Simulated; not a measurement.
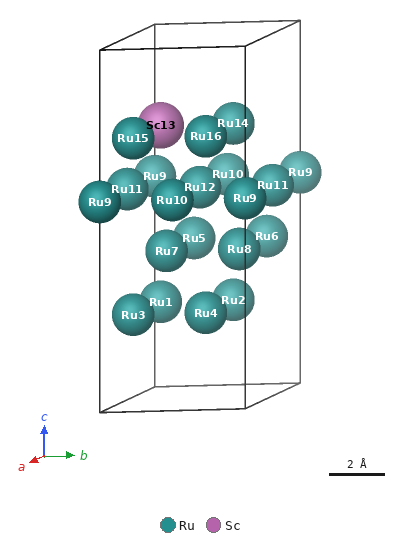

The input geometry (spheres-only view of the cell of the calculation, with the vacuum cut short, seen slightly off an axis; atoms are numbered from 1 in the order of the input). An atom can appear more than once, as a periodic image.

# Geometry relaxation, with input and output: ScRu₁₅ (part 1 of 2)

The run: geometry relaxation of ScRu₁₅ (slab, 16 atoms in the cell). Method and program: DFT PBE, scalar-relativistic, plane waves, PAW, no spin polarisation.

The structure derives from an entry of the Crystallography Open Database. The input holds or restrains some coordinates. Forces given for the steps count only the free coordinates. It belongs to a series of runs on one base structure; here: Sc in place of Ru, atoms relaxed. Figures and captions count atoms from 1; the log counts them from 0 in places.

## Input
```yaml
crystal:
  lattice:
    - [5.41643794, 0.0, 0.0]
    - [-2.70821898, 4.69077286, 0.0]
    - [0.0, 0.0, 26.6337548251]
  atoms:
    - { symbol: Ru, position: [0.333333335, 0.166666665, 0.3754633947] }
    - { symbol: Ru, position: [0.333333335, 0.666666665, 0.3754633947] }
    - { symbol: Ru, position: [0.833333335, 0.166666665, 0.3754633947] }
    - { symbol: Ru, position: [0.833333335, 0.666666665, 0.3754633947] }
    - { symbol: Ru, position: [0.166666665, 0.333333335, 0.4584878013] }
    - { symbol: Ru, position: [0.166666665, 0.833333335, 0.4584878013] }
    - { symbol: Ru, position: [0.666666665, 0.333333335, 0.4584878013] }
    - { symbol: Ru, position: [0.666666665, 0.833333335, 0.4584878013] }
    - { symbol: Ru, position: [0.0, 0.0, 0.5415121987] }
    - { symbol: Ru, position: [0.0, 0.5, 0.5415121987] }
    - { symbol: Ru, position: [0.5, 0.0, 0.5415121987] }
    - { symbol: Ru, position: [0.5, 0.5, 0.5415121987] }
    - { symbol: Sc, position: [0.333333335, 0.166666665, 0.6245366053] }
    - { symbol: Ru, position: [0.333333335, 0.666666665, 0.6245366053] }
    - { symbol: Ru, position: [0.833333335, 0.166666665, 0.6245366053] }
    - { symbol: Ru, position: [0.833333335, 0.666666665, 0.6245366053] }
basis:
  ecutwfc: 420.0
  fft_grid_basis: typed
kpoints:
  mp_grid: { grid: [6, 6, 1] }
hamiltonian:
  xc: pbe
  pseudopotentials: { kind: paw }
scf:
  occupations: { method: gaussian, width: 0.1 }
output:
  forces: true
  eigenvalues: true
efield:
  axis: 3
  dipole_correction: true
  ramp_width: 0.04
relax:
  adjacent_minimum: "off"
  f_tol: 0.04
  max_steps: 40
  constraints: [{ sites: [0, 1, 2, 3, 4, 5, 6, 7] }]
```

Machine: 4 threads of Intel Xeon (Granite Rapids), 32 GiB of memory available, shared host.

Launch command:
```bash
dft run input.yaml --threads 4 --pin off --max-ram 8847MiB --backend cpu --events-out ev --progress --plain --runs-dir out
```

## What the program printed
```
Engine: dft, x86_64-unknown-linux-gnu
Pseudopotentials: kind: paw
Pseudopotential: Ru, paw, valence charge 16, recommended cutoff 420 eV (normal), Ru.paw
Pseudopotential: Sc, paw, valence charge 11, recommended cutoff 420 eV (normal), Sc.paw
Functional definition: PBE
  parameter kappa = 0.804
  parameter beta = 0.06672455060314922
  exchange = pbe_x(kappa = kappa, mu = beta*pi^2/3)
  correlation = pbe_c(beta = beta)
Crystal: 16 atoms, lattice volume = 676.691 Å³
Basis set: ecut = 420 eV, 13163 PW (Γ), exchange–correlation on 80×80×360 points (8 copies of the dense FFT grid, shifted against one another)
Bands: 151, of which v1, the nominal top of the filled ones, is band 126 counted from 1 (125 counted from 0)
Symmetry: 6 space group operations
Space group: P3m1 (ITA 156), of the structure as read, at distance tolerance 8.8e-5 Å
k-points: 7 of 36 (time reversal used)
Non-local potential: Ru, projectors of the file, l = 0: 3, l = 1: 2, l = 2: 2, l = 3: 1
Non-local potential: Sc, projectors of the file, l = 0: 3, l = 1: 2, l = 2: 3, l = 3: 1
PAW form: soft (Blöchl's): semilocal exchange-correlation on the pseudo side does not see the compensation charge
PAW one-centre angular grid: Ru, 590 points (default); XC on 64 Gauss nodes
PAW one-centre angular grid: Sc, 590 points (default); XC on 64 Gauss nodes
Initial density: superposition of atomic densities (neutral atoms: chi_scale 0, normalization atom), corrected by the library's trained network
Initial wavefunctions: pseudopotential atomic-orbital guess
Functional: x = pbe(κ = 0.804, μ = 0.2195149727645171), c = pbe(β = 0.06672455060314922)
SCF iter   1: F=—  HF=-90307.816115 eV  |F-HF|=—  |Δ(HF+E_count)|=         —  Δρ=8.57e-3  dr2=3.97e0  ethr=1.77e-3  p=0.083 e·Å  D=2.21e-2 V/Å  ΔV_dip=-0.59 eV  dr2_dipole=9.51e-1  V_vac-E_F(+/−)=4.33/4.92 eV  ⟨swp⟩=8.0  Hψ=4611  notcnv=0
efield: sawtooth ramp at fractional position 0.9800 (placed from the atoms, in the widest stretch of the axis that holds none; the zero of the levels goes with the place), width 0.0400; the density the first Hamiltonian is built on has a dipole p = 0.083 e·Å; the dipole correction subtracts the counter field D = 2.21e-2 V/Å, which shifts the + side's vacuum level by -0.59 eV against the − side's; the planar-averaged density in the ramp window peaks in size at 2.8e-6 e/Å³
preconditioner: auto → LDOS  [metal: Δε(μ)=0.007 eV  Ē_g=4.073 eV  σ=0.100 eV  W_gap=0.04  n_scr=108 (ndim 8)  ℏωp=15.8 eV  f_vac=0.608  D(μ)=23.08/eV (n_scr^D=164)  β→1.0]
SCF iter   2: F=—  HF=-90307.754330 eV  |F-HF|=—  |Δ(HF+E_count)|=   6.18e-2  Δρ=3.27e-3  dr2=1.42e-1  ethr=1.58e-3  p=0.066 e·Å  D=1.78e-2 V/Å  ΔV_dip=-0.47 eV  dr2_dipole=2.97e-2  V_vac-E_F(+/−)=4.54/5.01 eV  ⟨swp⟩=1.1  Hψ=1219  notcnv=0  defer=18
SCF iter   3: F=—  HF=-90307.752492 eV  |F-HF|=—  |Δ(HF+E_count)|=   1.84e-3  Δρ=2.16e-3  dr2=5.95e-2  ethr=5.65e-5  p=0.065 e·Å  D=1.74e-2 V/Å  ΔV_dip=-0.46 eV  dr2_dipole=6.19e-3  V_vac-E_F(+/−)=4.61/5.07 eV  ⟨swp⟩=3.0  Hψ=2215  notcnv=0  defer=46
SCF iter   4: F=—  HF=-90307.745057 eV  |F-HF|=—  |Δ(HF+E_count)|=   7.43e-3  Δρ=3.39e-4  dr2=2.45e-3  ethr=2.37e-5  p=0.060 e·Å  D=1.61e-2 V/Å  ΔV_dip=-0.43 eV  dr2_dipole=3.14e-4  V_vac-E_F(+/−)=4.63/5.06 eV  ⟨swp⟩=2.1  Hψ=1388  notcnv=0  defer=46
SCF iter   5: F=—  HF=-90307.745677 eV  |F-HF|=—  |Δ(HF+E_count)|=   6.20e-4  Δρ=1.44e-4  dr2=2.61e-4  ethr=9.76e-7  p=0.059 e·Å  D=1.57e-2 V/Å  ΔV_dip=-0.42 eV  dr2_dipole=8.57e-6  V_vac-E_F(+/−)=4.64/5.06 eV  ⟨swp⟩=2.3  Hψ=1634  notcnv=0  defer=12
SCF iter   6: F=—  HF=-90307.745741 eV  |F-HF|=—  |Δ(HF+E_count)|=   6.34e-5  Δρ=4.17e-5  dr2=4.41e-5  ethr=1.04e-7  p=0.057 e·Å  D=1.53e-2 V/Å  ΔV_dip=-0.41 eV  dr2_dipole=1.02e-5  V_vac-E_F(+/−)=4.65/5.06 eV  ⟨swp⟩=2.4  Hψ=1532  notcnv=0  defer=12
SCF iter   7: F=-90307.745749 eV  HF=-90307.745748 eV  |F-HF|=5.28e-7  |Δ(HF+E_count)|=   7.39e-6  Δρ=2.35e-5  dr2=8.44e-6  ethr=1.59e-8  p=0.056 e·Å  D=1.50e-2 V/Å  ΔV_dip=-0.40 eV  dr2_dipole=1.11e-7  V_vac-E_F(+/−)=4.66/5.06 eV  ⟨swp⟩=13.0  Hψ=4717  notcnv=0
SCF 1 converged in 7 iterations: F = -90307.745749 eV  dr2 = 8.44e-6
  greatest PAW one-centre occupation: 0.999 electrons in one spin orbital (limit 2), on the Ru atom at site 14 (counted from 0), in its partial waves of l = 0
relax step   1: F+E_penalty+E_count = -90307.74574851 eV  Δ(F+E_penalty+E_count) = +0.000e0 eV  max|allowed force component| = 1.482e0 eV/Å  Δτ_max = 0.0000 Å  (7 SCF iters, dr2 threshold 4.00e-5 eV, accepted)
Initial density: handed on by an earlier stage of this run
Initial wavefunctions: those handed on with the density
SCF iter   1: F=—  HF=-90308.215699 eV  |F-HF|=—  |Δ(HF+E_count)|=         —  Δρ=1.23e-2  dr2=1.01e1  ethr=3.10e-3  p=0.056 e·Å  D=1.50e-2 V/Å  ΔV_dip=-0.40 eV  dr2_dipole=3.37e0  V_vac-E_F(+/−)=4.62/5.02 eV  ⟨swp⟩=5.0  Hψ=2283  notcnv=0  defer=59
efield: sawtooth ramp at fractional position 0.9800 (handed on by an earlier solve), width 0.0400; the density the first Hamiltonian is built on has a dipole p = 0.056 e·Å; the dipole correction subtracts the counter field D = 1.50e-2 V/Å, which shifts the + side's vacuum level by -0.40 eV against the − side's; the planar-averaged density in the ramp window peaks in size at 1.4e-6 e/Å³
preconditioner: auto → LDOS  [metal: Δε(μ)=0.014 eV  Ē_g=4.184 eV  σ=0.100 eV  W_gap=0.08  n_scr=108 (ndim 8)  ℏωp=15.8 eV  f_vac=0.609  D(μ)=22.44/eV (n_scr^D=164)  β→1.0]
SCF iter   2: F=—  HF=-90308.082106 eV  |F-HF|=—  |Δ(HF+E_count)|=   1.34e-1  Δρ=4.05e-3  dr2=2.43e-1  ethr=3.10e-3  p=0.084 e·Å  D=2.26e-2 V/Å  ΔV_dip=-0.60 eV  dr2_dipole=2.86e-2  V_vac-E_F(+/−)=4.49/5.09 eV  ⟨swp⟩=2.0  Hψ=1255  notcnv=0  defer=81
SCF iter   3: F=—  HF=-90308.071143 eV  |F-HF|=—  |Δ(HF+E_count)|=   1.10e-2  Δρ=3.70e-3  dr2=1.41e-1  ethr=9.67e-5  p=0.096 e·Å  D=2.56e-2 V/Å  ΔV_dip=-0.68 eV  dr2_dipole=2.19e-3  V_vac-E_F(+/−)=4.38/5.07 eV  ⟨swp⟩=3.0  Hψ=2208  notcnv=0  defer=101
SCF iter   4: F=—  HF=-90308.038696 eV  |F-HF|=—  |Δ(HF+E_count)|=   3.24e-2  Δρ=5.28e-4  dr2=4.48e-3  ethr=5.62e-5  p=0.094 e·Å  D=2.52e-2 V/Å  ΔV_dip=-0.67 eV  dr2_dipole=6.49e-4  V_vac-E_F(+/−)=4.40/5.08 eV  ⟨swp⟩=2.0  Hψ=1669  notcnv=0  defer=101
SCF iter   5: F=—  HF=-90308.039201 eV  |F-HF|=—  |Δ(HF+E_count)|=   5.05e-4  Δρ=1.90e-4  dr2=6.90e-4  ethr=1.78e-6  p=0.096 e·Å  D=2.56e-2 V/Å  ΔV_dip=-0.68 eV  dr2_dipole=4.01e-5  V_vac-E_F(+/−)=4.39/5.07 eV  ⟨swp⟩=3.3  Hψ=1978  notcnv=0  defer=85
SCF iter   6: F=—  HF=-90308.039362 eV  |F-HF|=—  |Δ(HF+E_count)|=   1.61e-4  Δρ=6.32e-5  dr2=5.16e-5  ethr=2.75e-7  p=0.097 e·Å  D=2.60e-2 V/Å  ΔV_dip=-0.69 eV  dr2_dipole=1.88e-6  V_vac-E_F(+/−)=4.38/5.07 eV  ⟨swp⟩=2.3  Hψ=1412  notcnv=0  defer=85
SCF iter   7: F=-90308.039385 eV  HF=-90308.039387 eV  |F-HF|=2.06e-6  |Δ(HF+E_count)|=   2.48e-5  Δρ=3.13e-5  dr2=1.73e-5  ethr=2.06e-8  p=0.098 e·Å  D=2.62e-2 V/Å  ΔV_dip=-0.70 eV  dr2_dipole=1.11e-7  V_vac-E_F(+/−)=4.37/5.07 eV  ⟨swp⟩=14.3  Hψ=4907  notcnv=0
SCF 2 converged in 7 iterations: F = -90308.039385 eV  dr2 = 1.73e-5
  greatest PAW one-centre occupation: 0.999 electrons in one spin orbital (limit 2), on the Ru atom at site 13 (counted from 0), in its partial waves of l = 0
relax step   2: F+E_penalty+E_count = -90308.03938481 eV  Δ(F+E_penalty+E_count) = -2.936e-1 eV  max|allowed force component| = 4.907e-1 eV/Å  Δτ_max = 0.1799 Å  (7 SCF iters, dr2 threshold 1.00e-4 eV, accepted)
iter 1 solved again at ethr=4.26e-4 eV; its pass at ethr=3.10e-3 eV (dr2=1.07e0 eV) is discarded
SCF iter   1: F=—  HF=-90308.186871 eV  |F-HF|=—  |Δ(HF+E_count)|=         —  Δρ=5.92e-3  dr2=1.00e0  ethr=4.26e-4  p=0.098 e·Å  D=2.62e-2 V/Å  ΔV_dip=-0.70 eV  dr2_dipole=1.27e-4  V_vac-E_F(+/−)=4.36/5.06 eV  ⟨swp⟩=1.1  Hψ=3267  notcnv=0  defer=79
efield: sawtooth ramp at fractional position 0.9800 (handed on by an earlier solve), width 0.0400; the density the first Hamiltonian is built on has a dipole p = 0.098 e·Å; the dipole correction subtracts the counter field D = 2.62e-2 V/Å, which shifts the + side's vacuum level by -0.70 eV against the − side's; the planar-averaged density in the ramp window peaks in size at 6.0e-7 e/Å³
preconditioner: auto → LDOS  [metal: Δε(μ)=0.020 eV  Ē_g=4.072 eV  σ=0.100 eV  W_gap=0.11  n_scr=108 (ndim 8)  ℏωp=15.8 eV  f_vac=0.605  D(μ)=22.65/eV (n_scr^D=164)  β→1.0]
SCF iter   2: F=—  HF=-90308.163643 eV  |F-HF|=—  |Δ(HF+E_count)|=   2.32e-2  Δρ=3.68e-3  dr2=4.21e-1  ethr=3.99e-4  p=0.104 e·Å  D=2.79e-2 V/Å  ΔV_dip=-0.74 eV  dr2_dipole=5.86e-2  V_vac-E_F(+/−)=4.35/5.10 eV  ⟨swp⟩=2.1  Hψ=1482  notcnv=0  defer=79
SCF iter   3: F=—  HF=-90308.132408 eV  |F-HF|=—  |Δ(HF+E_count)|=   3.12e-2  Δρ=1.47e-3  dr2=5.09e-2  ethr=1.68e-4  p=0.112 e·Å  D=2.99e-2 V/Å  ΔV_dip=-0.80 eV  dr2_dipole=3.85e-3  V_vac-E_F(+/−)=4.30/5.09 eV  ⟨swp⟩=2.0  Hψ=1481  notcnv=0  defer=79
SCF iter   4: F=—  HF=-90308.126275 eV  |F-HF|=—  |Δ(HF+E_count)|=   6.13e-3  Δρ=4.63e-4  dr2=7.94e-3  ethr=2.03e-5  p=0.113 e·Å  D=3.03e-2 V/Å  ΔV_dip=-0.81 eV  dr2_dipole=1.26e-3  V_vac-E_F(+/−)=4.29/5.10 eV  ⟨swp⟩=3.1  Hψ=1785  notcnv=0  defer=79
SCF iter   5: F=—  HF=-90308.126650 eV  |F-HF|=—  |Δ(HF+E_count)|=   3.75e-4  Δρ=1.73e-4  dr2=1.58e-3  ethr=3.16e-6  p=0.115 e·Å  D=3.08e-2 V/Å  ΔV_dip=-0.82 eV  dr2_dipole=2.92e-4  V_vac-E_F(+/−)=4.28/5.09 eV  ⟨swp⟩=2.1  Hψ=1397  notcnv=0  defer=85
SCF iter   6: F=—  HF=-90308.126686 eV  |F-HF|=—  |Δ(HF+E_count)|=   3.57e-5  Δρ=4.78e-5  dr2=6.29e-5  ethr=6.28e-7  p=0.116 e·Å  D=3.11e-2 V/Å  ΔV_dip=-0.83 eV  dr2_dipole=7.00e-6  V_vac-E_F(+/−)=4.27/5.10 eV  ⟨swp⟩=2.0  Hψ=1340  notcnv=0  defer=85
SCF iter   7: F=-90308.126712 eV  HF=-90308.126706 eV  |F-HF|=6.63e-6  |Δ(HF+E_count)|=   2.00e-5  Δρ=1.84e-5  dr2=4.24e-6  ethr=6.00e-9  p=0.117 e·Å  D=3.13e-2 V/Å  ΔV_dip=-0.83 eV  dr2_dipole=9.30e-8  V_vac-E_F(+/−)=4.26/5.10 eV  ⟨swp⟩=13.7  Hψ=5063  notcnv=0
SCF 3 converged in 7 iterations: F = -90308.126712 eV  dr2 = 4.24e-6
  greatest PAW one-centre occupation: 0.998 electrons in one spin orbital (limit 2), on the Ru atom at site 15 (counted from 0), in its partial waves of l = 0
relax step   3: F+E_penalty+E_count = -90308.12671237 eV  Δ(F+E_penalty+E_count) = -8.733e-2 eV  max|allowed force component| = 4.080e-2 eV/Å  Δτ_max = 0.1961 Å  (7 SCF iters, dr2 threshold 1.50e-5 eV, accepted)
SCF iter   1: F=—  HF=-90308.126710 eV  |F-HF|=—  |Δ(HF+E_count)|=         —  Δρ=4.29e-4  dr2=5.25e-3  ethr=2.16e-5  p=0.117 e·Å  D=3.13e-2 V/Å  ΔV_dip=-0.83 eV  dr2_dipole=6.88e-4  V_vac-E_F(+/−)=4.26/5.10 eV  ⟨swp⟩=2.0  Hψ=1638  notcnv=0  defer=28
efield: sawtooth ramp at fractional position 0.9800 (handed on by an earlier solve), width 0.0400; the density the first Hamiltonian is built on has a dipole p = 0.117 e·Å; the dipole correction subtracts the counter field D = 3.13e-2 V/Å, which shifts the + side's vacuum level by -0.83 eV against the − side's; the planar-averaged density in the ramp window peaks in size at 7.6e-7 e/Å³
preconditioner: auto → LDOS  [metal: Δε(μ)=0.016 eV  Ē_g=4.078 eV  σ=0.100 eV  W_gap=0.09  n_scr=108 (ndim 8)  ℏωp=15.8 eV  f_vac=0.606  D(μ)=22.72/eV (n_scr^D=164)  β→1.0]
SCF iter   2: F=—  HF=-90308.126584 eV  |F-HF|=—  |Δ(HF+E_count)|=   1.26e-4  Δρ=2.50e-4  dr2=1.11e-3  ethr=2.09e-6  p=0.116 e·Å  D=3.11e-2 V/Å  ΔV_dip=-0.83 eV  dr2_dipole=8.99e-5  V_vac-E_F(+/−)=4.27/5.10 eV  ⟨swp⟩=2.0  Hψ=1601  notcnv=0  defer=30
SCF iter   3: F=—  HF=-90308.126486 eV  |F-HF|=—  |Δ(HF+E_count)|=   9.76e-5  Δρ=9.68e-5  dr2=1.65e-4  ethr=4.42e-7  p=0.116 e·Å  D=3.10e-2 V/Å  ΔV_dip=-0.83 eV  dr2_dipole=2.02e-6  V_vac-E_F(+/−)=4.27/5.10 eV  ⟨swp⟩=2.1  Hψ=1674  notcnv=0  defer=30
SCF iter   4: F=—  HF=-90308.126470 eV  |F-HF|=—  |Δ(HF+E_count)|=   1.61e-5  Δρ=1.95e-5  dr2=5.19e-6  ethr=6.59e-8  p=0.116 e·Å  D=3.10e-2 V/Å  ΔV_dip=-0.83 eV  dr2_dipole=1.14e-7  V_vac-E_F(+/−)=4.27/5.10 eV  ⟨swp⟩=3.0  Hψ=1762  notcnv=0  defer=30
SCF iter   5: F=—  HF=-90308.127091 eV  |F-HF|=—  |Δ(HF+E_count)|=   6.21e-4  Δρ=6.49e-6  dr2=7.21e-7  ethr=2.07e-9  p=0.116 e·Å  D=3.10e-2 V/Å  ΔV_dip=-0.82 eV  dr2_dipole=3.14e-8  V_vac-E_F(+/−)=4.27/5.10 eV  ⟨swp⟩=2.4  Hψ=1608  notcnv=0  defer=30
SCF iter   6: F=—  HF=-90308.127092 eV  |F-HF|=—  |Δ(HF+E_count)|=   9.38e-7  Δρ=2.97e-6  dr2=1.31e-7  ethr=2.87e-10  p=0.116 e·Å  D=3.09e-2 V/Å  ΔV_dip=-0.82 eV  dr2_dipole=5.69e-9  V_vac-E_F(+/−)=4.27/5.10 eV  ⟨swp⟩=3.1  Hψ=1716  notcnv=0  defer=30
SCF iter   7: F=-90308.127092 eV  HF=-90308.127092 eV  |F-HF|=7.50e-8  |Δ(HF+E_count)|=   7.65e-8  Δρ=9.40e-7  dr2=9.83e-9  ethr=3.98e-11  p=0.116 e·Å  D=3.09e-2 V/Å  ΔV_dip=-0.82 eV  dr2_dipole=1.72e-11  V_vac-E_F(+/−)=4.27/5.10 eV  ⟨swp⟩=11.1  Hψ=4574  notcnv=0
SCF 4 converged in 7 iterations: F = -90308.127092 eV  dr2 = 9.83e-9
relax step   4: F+E_penalty+E_count = -90308.12709243 eV  Δ(F+E_penalty+E_count) = -3.801e-4 eV  max|allowed force component| = 2.825e-2 eV/Å  Δτ_max = 0.0134 Å  (7 SCF iters, accepted)
```

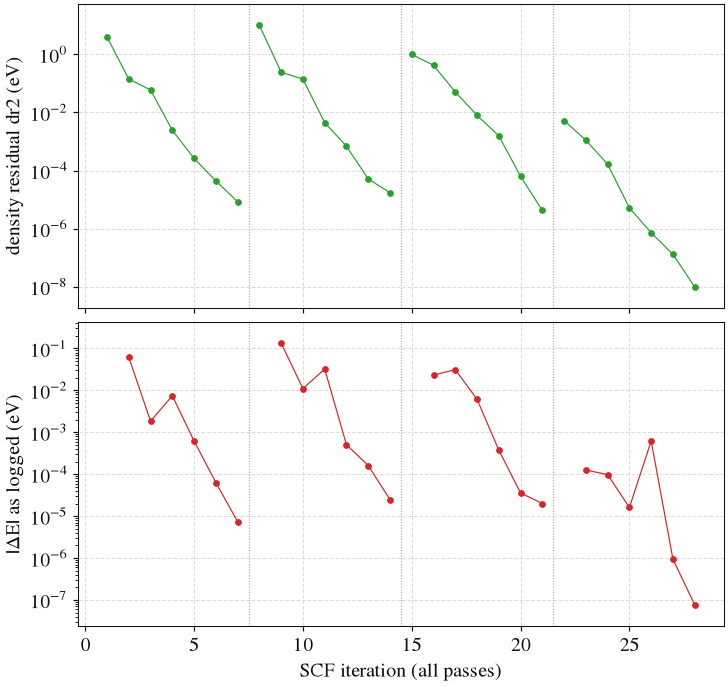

Convergence of the self-consistent field: density residual dr2 and size of the energy change against the SCF iteration. The dotted lines part the SCF passes of the relaxation: geometry steps, rejected trials and re-solves on a re-selected basis. The passes take 7, 7, 7 and 7 iterations.

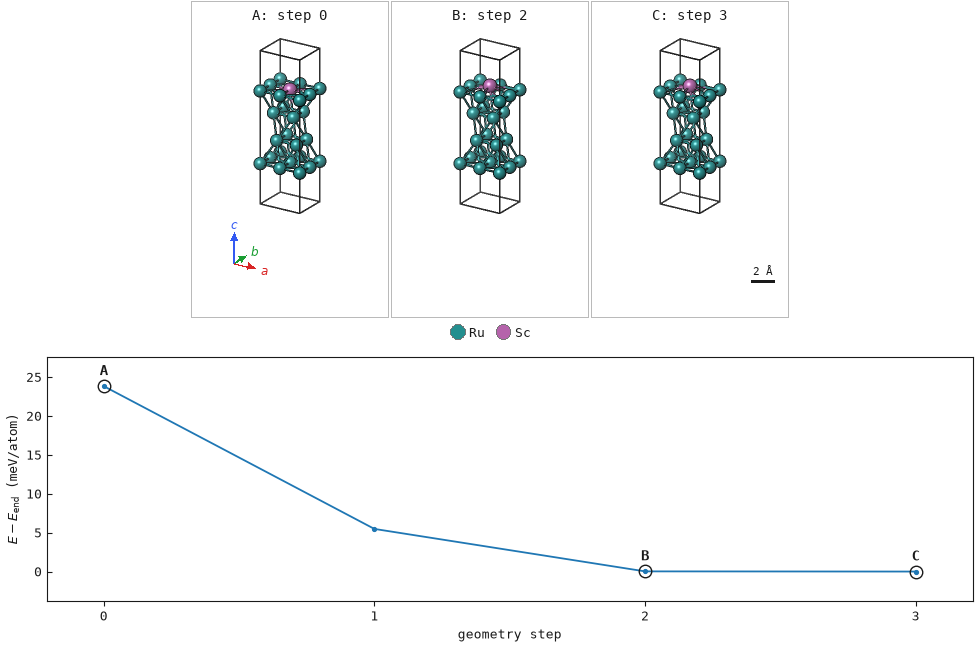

Frames of the restrained relaxation (ball-and-stick view of the cell of the calculation, with the vacuum cut short (origin shifted), seen slightly off an axis) above the curves, on which the letters mark them (the first geometry is step 0 here and step 1 in the log).

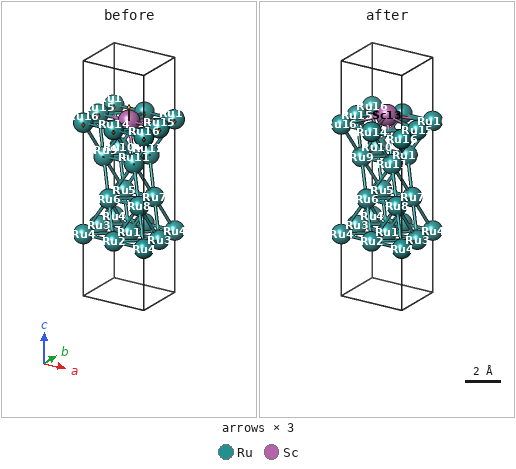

Before (left) and after (right) the restrained relaxation, at one scale (ball-and-stick view of the cell of the calculation, with the vacuum cut short (origin shifted), seen slightly off an axis). The orange arrows give the displacements, magnified 3 times. The energy falls by 23.8 meV per atom in 3 geometry steps. The largest force component goes from 1.5 to 0.028 eV/Å. Sc13 moves most: 0.34 Å. By element the largest moves are Sc 0.34 Å, Ru 0.11 Å. The cell stays as it was. Among the contacts that change: Ru11–Sc13 2.708 → 3.038 Å, Ru10–Ru14 2.708 → 2.610 Å, Ru11–Ru14 2.708 → 2.652 Å, Ru8–Ru11 2.708 → 2.665 Å. (Atoms are counted from 1 in the order of the input.)

```
SCF converged after 7 iterations
Free energy (F): -90308.127092 eV
Harris-Foulkes:  -90308.127092 eV  (|F-HF|=7.50e-8)
Internal energy: -90308.013654 eV  (E = F + TS)
E sigma→0 (E₀):  -90308.070373 eV
Entropy (-TS):   -0.113438 eV (-7.090 meV/atom)
Fermi energy:    4.302762 eV
Dipole field:    D = 0.030933 V/Å  (p = 0.115676 e·Å, saw-weighted, corrected)
Work function:   Φ+ = 4.2717 eV   Φ− = 5.0956 eV
Levels:          The Fermi level and band energies are counted from a zero that moves with the ramp; work functions are not
```

The PBE relaxation behind this (16 atoms in its input) took 38 s of wall time on 4 threads of Intel Xeon 6975P-C (Granite Rapids). The machine was shared with other jobs. The program was a development build.
